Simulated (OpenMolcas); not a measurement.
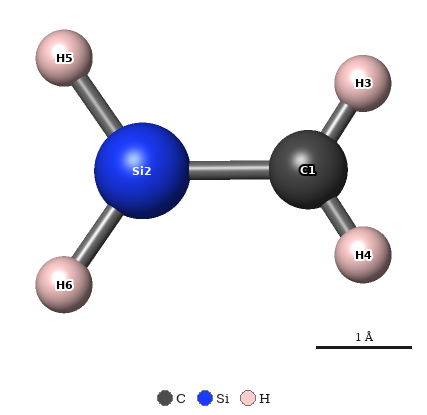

The input geometry (ball-and-stick view, seen on its broad side; atoms are numbered from 1 in the order of the input).

**CH₄Si: single-point calculation**

- system: CH₄Si, multiplicity 3, SMILES C=[SiH2]
- method: M06-2X/STO-3G, UKS (OpenMolcas 26.06)

The geometry is that of the parent species in another charge or spin state. The geometry comes from this level: GFN2-xTB.

### Input
```
* CH4Si Kohn-Sham DFT

&GATEWAY
 BasLib=$CurrDir
 Coord
 6
 angstrom
 C       -0.738690      -0.547160      -0.265100
 Si       0.611270       0.451760       0.218260
 H       -1.408510      -0.996610       0.448130
 H       -0.962920      -0.758160      -1.296740
 H        0.952980       0.765970       1.600750
 H        1.545870       1.084200      -0.705300
 Basis=STO-3G
 Group=NoSym

&SEWARD
 GridInput
 Grid=UltraFine
 End of Grid

&SCF
 UHF
 Spin=3
 KSDFT=M062X
 Thresholds=1e-10 1e-07 1e-07 1e-05
 PrOrbitals=1 1
```

Run on 1 thread of Arm Neoverse V1, 24 GiB of memory available, shared host.

Launch command:
```bash
export MOLCAS_MEM=1860
pymolcas calc.input > calc.log
```

### Output
```
--- Start Module: gateway ---

                                              &GATEWAY

                       available to each process: 1.9 GB of memory, 1 thread

 Basis Set     1 Label: C.STO-3G
 Basis set is read from library:.
 basistype.tbl is not found

 Basis Set     2 Label: SI.STO-3G
 Basis set is read from library:.
 basistype.tbl is not found

 Basis Set     3 Label: H.STO-3G
 Basis set is read from library:.
 basistype.tbl is not found

++    Symmetry information:
      ---------------------

                    Character Table for C1

                             E
                    a        1  x, y, xy, Rz, z, xz, Ry, yz, Rx, I
--

++    Basis set information:
      ----------------------

      Basis set label: C.STO-3G.........

      Electronic valence basis set:
      ------------------
      Associated Effective Charge   6.000000 au
      Associated Actual Charge      6.000000 au
      Nuclear Model: Point charge

      Shell  nPrim  nBasis  Cartesian Spherical Contaminant
         s       6       2        X
         p       3       1        X

      Basis set label: SI.STO-3G.........

      Electronic valence basis set:
      ------------------
      Associated Effective Charge  14.000000 au
      Associated Actual Charge     14.000000 au
      Nuclear Model: Point charge

      Shell  nPrim  nBasis  Cartesian Spherical Contaminant
         s       9       3        X
         p       6       2        X

      Basis set label: H.STO-3G.........

      Electronic valence basis set:
      ------------------
      Associated Effective Charge   1.000000 au
      Associated Actual Charge      1.000000 au
      Nuclear Model: Point charge

      Shell  nPrim  nBasis  Cartesian Spherical Contaminant
         s       3       1        X
--

++    Molecular structure info:
      -------------------------

                    ************************************************
                    **** Cartesian Coordinates / bohr, angstrom ****
                    ************************************************

     Center  Label                x              y              z                     x              y              z
        1      C1              -1.395922      -1.033983      -0.500966             -0.738690      -0.547160      -0.265100
        2      SI2              1.155133       0.853703       0.412452              0.611270       0.451760       0.218260
        3      H3              -2.661698      -1.883320       0.846843             -1.408510      -0.996610       0.448130
        4      H4              -1.819655      -1.432715      -2.450483             -0.962920      -0.758160      -1.296740
        5      H5               1.800871       1.447474       3.024979              0.952980       0.765970       1.600750
        6      H6               2.921271       2.048841      -1.332824              1.545870       1.084200      -0.705300

                    ***************************************
                    *    InterNuclear Distances / bohr    *
                    ***************************************

               1 C1            2 SI2           3 H3            4 H4            5 H5            6 H6
    1 C1       0.000000
    2 SI2      3.302358        0.000000
    3 H3       2.034737        4.716798        0.000000
    4 H4       2.034491        4.719477        3.432848        0.000000
    5 H5       5.367439        2.755874        5.979380        7.168290        0.000000
    6 H6       5.369724        2.755646        7.168150        5.987218        4.539536        0.000000

                    *******************************************
                    *    InterNuclear Distances / angstrom    *
                    *******************************************

               1 C1            2 SI2           3 H3            4 H4            5 H5            6 H6
    1 C1       0.000000
    2 SI2      1.747533        0.000000
    3 H3       1.076736        2.496022        0.000000
    4 H4       1.076606        2.497440        1.816585        0.000000
    5 H5       2.840326        1.458346        3.164152        3.793296        0.000000
    6 H6       2.841536        1.458225        3.793222        3.168299        2.402219        0.000000

                    **************************************
                    *    Valence Bond Angles / degree    *
                    **************************************
                          Atom centers                 Phi
                      3 H3       1 C1       4 H4       115.05
                      5 H5       2 SI2      6 H6       110.90
--

            Nuclear Potential Energy             50.78946727 au

--- Stop Module: gateway /rc=_RC_ALL_IS_WELL_ ---

--- Start Module: seward ---

                                              &SEWARD

                       available to each process: 1.9 GB of memory, 1 thread

               SEWARD will generate:
                  Multipole Moment integrals up to order  2
                  Kinetic Energy integrals
                  Nuclear Attraction integrals (point charge)
                  One-Electron Hamiltonian integrals
                  Velocity integrals
                  Orbital angular momentum around (  0.3592   0.2649   0.1276 )
                  Velocity quadrupole around (  0.3592   0.2649   0.1276 )
                  Two-Electron Repulsion integrals

                   Integrals are discarded if absolute value <: 1.00E-14
                   Integral cutoff threshold is set to       <: 1.00E-16

            Nuclear Potential Energy             50.78946727 au

      Basis set specifications :
      Symmetry species         a
      Basis functions           18

--- Stop Module: seward /rc=_RC_ALL_IS_WELL_ ---

--- Start Module: scf ---

                                                &SCF

                       available to each process: 1.9 GB of memory, 1 thread

++    Input section:
      --------------

      Header of the integral files:

      Cartesian coordinates in angstrom:
      -----------------------------------------------------
      No.  Label        X            Y            Z
      -----------------------------------------------------
       1   C1        -0.73869000  -0.54716000  -0.26510000
       2   SI2        0.61127000   0.45176000   0.21826000
       3   H3        -1.40851000  -0.99661000   0.44813000
       4   H4        -0.96292000  -0.75816000  -1.29674000
       5   H5         0.95298000   0.76597000   1.60075000
       6   H6         1.54587000   1.08420000  -0.70530000
      -----------------------------------------------------
      Nuclear repulsion energy =   50.78946727
--

++    Orbital specifications:
      -----------------------

      Symmetry species               1
                                     a
      Frozen orbitals                0
      Start temperature = 0.500
      End temperature   = 0.010
      Temperature Factor= 0.460
      Deleted orbitals               0
      Total number of orbitals      18
      Number of basis functions     18
--

      Molecular charge                           0.000

      Numerical integration parameters
      --------------------------------
      Radial quadrature type:                         MHL
      Size of radial grid:                            99
      Lebedev angular grid:                           41
      Angular grid pruned with the crowding factor:  1.00E+10
                                 and fading factor:  1.00E+01
      Screening threshold for integral computation:   1.00E-11
      Radial quadrature accuracy:                     1.00E-25
      Maximum batch size:                             128
      AO values are stored on disk
      The same grid will be used for all iterations.

      DFT functional specifications
      -----------------------------
      Using Libxc version: 6.2.2
      Please cite the following reference:
      S. Lehtola, C. Steigemann, M. J.T. Oliveira, and M. A.L. Marques.,  SoftwareX 7, 1–5 (2018) doi:10.1016/j.softx.2017.11.002

      * Minnesota M06-2X hybrid exchange functional
        - Y. Zhao and D. G. Truhlar.,  Theor. Chem. Acc. 120, 215 (2008) doi:10.1007/s00214-007-0310-x
      * Minnesota M06-2X correlation functional
        - Y. Zhao and D. G. Truhlar.,  Theor. Chem. Acc. 120, 215 (2008) doi:10.1007/s00214-007-0310-x

++    Optimization specifications:
      ----------------------------

      SCF Algorithm: Conventional USCF
      D(i)-D(i-1) density differences are used
      Number of density matrices in core                 5
      Maximum number of NDDO SCF iterations            400
      Maximum number of HF SCF iterations              400
      Threshold for SCF energy change             1.00E-10
      Threshold for density matrix                1.00E-07
      Threshold for Fock matrix                   1.00E-07
      Threshold for linear dependence             1.00E-09
      Threshold at which DIIS is turned on        1.50E-01
      Maximum depth in the DIIS procedure                5
      Maximum depth in the BFGS Hessian update          30
      Threshold at which QNR/C2DIIS is turned on  7.50E-02
      Threshold for Norm(delta) (QNR/C2DIIS)      1.00E-05
      All orbitals punched on: UHFORB
--

      Input vectors read from INPORB
      Orbital file label: *Guess orbitals

++ Convergence information
                               UHF M062X      iterations: Energy and convergence statistics

Iter     Tot. M062X      One-elec.       Two-elec.     Energy      Max Dij or  Max Fij      DNorm      TNorm      AccCon     Time
         Energy          Energy          Energy        Change      Delta Norm                                                in Sec.
   1  -322.756699553  -565.286484362   191.740317538   0.00E+00    5.52E-02*   2.85E-01*    8.35E+00   6.94E+01   None         1.
   2  -324.501173436  -566.040462249   190.749821543  -1.74E+00*   8.02E-02*   9.82E-02*    4.08E+00   6.93E+01   EDIIS        1.
   3  -325.495914006  -566.095646347   189.810265071  -9.95E-01*   1.58E-01*   1.61E-01*    2.46E+00   6.90E+01   EDIIS        1.
   4  -325.781148635  -565.735866443   189.165250538  -2.85E-01*   2.40E-01*   1.82E-01*    1.71E+00   6.91E+01   EDIIS        1.
   5  -325.940372965  -566.763843895   190.034003659  -1.59E-01*   1.43E-01*   1.08E-01*    1.69E+00   6.91E+01   EDIIS        0.
   6  -325.965017487  -565.947196614   189.192711856  -2.46E-02*   7.05E-02*   5.87E-02*    7.17E-01   6.90E+01   EDIIS        1.
   7  -325.969046339  -566.365823207   189.607309598  -4.03E-03*   2.82E-02*   2.35E-02*    3.17E-01   6.91E+01   EDIIS        0.

       Fermi aufbau procedure completed!
      nOcc(alpha)=   13
      nOcc(beta) =   11

   8  -325.969881297  -566.172895113   189.413546545  -8.35E-04*   2.66E-03*   7.69E-03*    1.43E-01   6.91E+01   c2DIIS       1.
   9  -325.970095785  -566.232774751   189.473211696  -2.14E-04*   2.89E-03*   4.38E-04*    1.04E-02   6.91E+01   QNRc2DIIS    1.
  10  -325.970098257  -566.232164459   189.472598931  -2.47E-06*   2.55E-03*   2.04E-04*    4.79E-03   6.91E+01   QNRc2DIIS    1.
  11  -325.970098934  -566.232375271   189.472809067  -6.77E-07*   1.14E-04*   3.74E-05*    4.24E-03   6.91E+01   QNRc2DIIS    1.
  12  -325.970098939  -566.232142058   189.472575849  -4.56E-09*   4.52E-05*   5.15E-06*    2.07E-04   6.91E+01   QNRc2DIIS    1.
  13  -325.970098939  -566.232150708   189.472584499  -3.04E-10*   4.14E-06    6.99E-07*    8.50E-05   6.91E+01   QNRc2DIIS    1.
  14  -325.970098939  -566.232145800   189.472579590  -2.96E-12    7.65E-07    1.33E-07*    7.15E-06   6.91E+01   QNRc2DIIS    1.
  15  -325.970098939  -566.232148398   189.472582188  -1.14E-13    2.48E-07    4.76E-08     1.30E-06   6.91E+01   QNRc2DIIS    1.

       Convergence after  15 Iterations
--

 *****************************************************************************************************************************
 *                                             SCF/KS-DFT Program, Final results                                             *
 *                                                       Final Results                                                       *
 *****************************************************************************************************************************

::    Total KS-DFT energy                            -325.9700989392
      One-electron energy                            -566.2321483976
      Two-electron energy                             189.4725821880
      Nuclear repulsion energy                         50.7894672704
      Kinetic energy (interpolated)                   321.3409552819
      Virial theorem                                    1.0144057070
      Total spin, S(S+1)                                2.0096712047
      Total spin, S                                     1.0032202782
      Max non-diagonal density matrix element           0.0000001320
      Max non-diagonal Fock matrix element              0.0000000093

      All orbitals with orbital energies smaller than  E(LUMO)+0.5 are printed

++    Molecular orbitals:
      -------------------

      Title: UKS-DFT orbitals (alpha)

      Molecular orbitals for symmetry species 1: a

          Orbital            1         2         3         4         5         6         7         8         9        10
          Energy          -66.1815  -10.3009   -5.3102   -3.5410   -3.5328   -3.5324   -0.7312   -0.5271   -0.4471   -0.3604
          Occ. No.          1.0000    1.0000    1.0000    1.0000    1.0000    1.0000    1.0000    1.0000    1.0000    1.0000

          Orbital           11        12        13        14        15        16        17        18
          Energy           -0.3257   -0.2625   -0.0520    0.2785    0.3946    0.4935    0.5780    0.6267
          Occ. No.          1.0000    1.0000    1.0000    0.0000    0.0000    0.0000    0.0000    0.0000

--

      All orbitals with orbital energies smaller than  E(LUMO)+0.5 are printed

++    Molecular orbitals:
      -------------------

      Title: UKS-DFT orbitals (beta)

      Molecular orbitals for symmetry species 1: a

          Orbital            1         2         3         4         5         6         7         8         9        10
          Energy          -66.1740  -10.2944   -5.3047   -3.5294   -3.5282   -3.5114   -0.6691   -0.4893   -0.4315   -0.3372
          Occ. No.          1.0000    1.0000    1.0000    1.0000    1.0000    1.0000    1.0000    1.0000    1.0000    1.0000

          Orbital           11        12        13        14        15        16
          Energy           -0.3250    0.0700    0.2541    0.3283    0.4209    0.5419
          Occ. No.          1.0000    0.0000    0.0000    0.0000    0.0000    0.0000

--

++    Molecular charges:
      ------------------

      Mulliken charges per centre and basis function type
      ---------------------------------------------------

                            C1                      SI2                     H3                      H4                      H5                      H6
                     alpha        beta       alpha        beta       alpha        beta       alpha        beta       alpha        beta       alpha        beta
      1s           1.6602      1.5922      2.6166      2.5516      0.4398      0.4991      0.4398      0.4991      0.5320      0.5923      0.5320      0.5923
      2px          0.6955      0.3400      1.5650      1.2191      0.0000      0.0000      0.0000      0.0000      0.0000      0.0000      0.0000      0.0000
      2pz          0.5269      0.4820      1.3800      1.3390      0.0000      0.0000      0.0000      0.0000      0.0000      0.0000      0.0000      0.0000
      2py          0.8408      0.1784      1.7713      1.1149      0.0000      0.0000      0.0000      0.0000      0.0000      0.0000      0.0000      0.0000
      Total        3.7235      2.5925      7.3329      6.2246      0.4398      0.4991      0.4398      0.4991      0.5320      0.5923      0.5320      0.5923
      Total              6.3160                 13.5575                  0.9390                  0.9389                  1.1243                  1.1243

      Charge           -0.3160                  0.4425                  0.0610                  0.0611                 -0.1243                 -0.1243

      Total electronic charge=   24.000000

      Total            charge=   -0.000000
--

++    Molecular orbitals:
      -------------------

      Title: Natural orbitals

      Molecular orbitals for symmetry species 1: a

          Orbital            1         2         3         4         5         6         7         8         9        10
          Energy          -66.1777  -10.2922   -5.3067   -3.5261   -3.5295   -3.5303   -0.4558   -0.3535   -0.4106   -0.6129
          Occ. No.          2.0000    2.0000    2.0000    2.0000    2.0000    2.0000    2.0000    1.9995    1.9992    1.9989

          Orbital           11        12        13        14        15        16        17        18
          Energy           -0.4946   -0.0917    0.0964    0.3211    0.5356    0.4308    0.6230    0.5632
          Occ. No.          1.9977    1.0000    1.0000    0.0023    0.0011    0.0008    0.0005    0.0000

--

++    Molecular properties:
      ---------------------

      Charge (e):
                      =   -0.0000
      Dipole Moment (debye):
      Origin of the operator (angstrom)=    0.1901    0.1402    0.0675
                   X= -2.7490E-01               Y= -2.0200E-01               Z= -9.9480E-02           Total=  3.5535E-01
      Quadrupole Moment (debye*angstrom):
      Origin of the operator (angstrom)=    0.1901    0.1402    0.0675
                  XX= -1.8983E+01              XY= -5.3193E-01              XZ= -1.7007E-01              YY= -1.8651E+01
                  YZ= -1.4276E-01              ZZ= -1.8669E+01
      In traceless form (debye*angstrom)
                  XX= -3.2275E-01              XY= -7.9789E-01              XZ= -2.5511E-01              YY=  1.7472E-01
                  YZ= -2.1415E-01              ZZ=  1.4803E-01
--

--- Stop Module: scf /rc=_RC_ALL_IS_WELL_ ---
--- Module scf spent 9 seconds ---

.##################.
.# Happy landing! #.
.##################.

    Timing: Wall=10.44 User=8.85 System=1.58
```

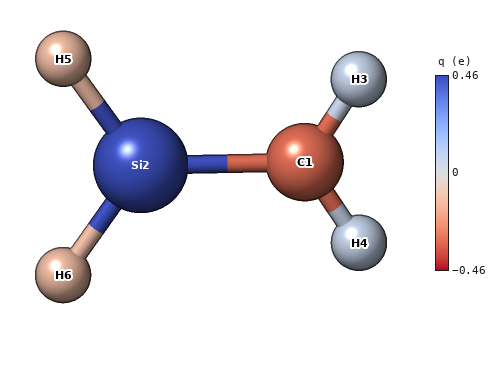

Mulliken charges, as the colour of each atom (ball-and-stick view, seen at a tilt; atoms are numbered from 1 in the order of the input). By element: C −0.32, Si +0.44 and H −0.12 to +0.06 e.

### Summary

```tsv
quantity	value
outcome	converged
total energy	−325.970099 hartree
basis functions	18
⟨S²⟩	2.010
dipole moment	0.36 debye
wall time	11 s
peak memory	0.37 GiB
```
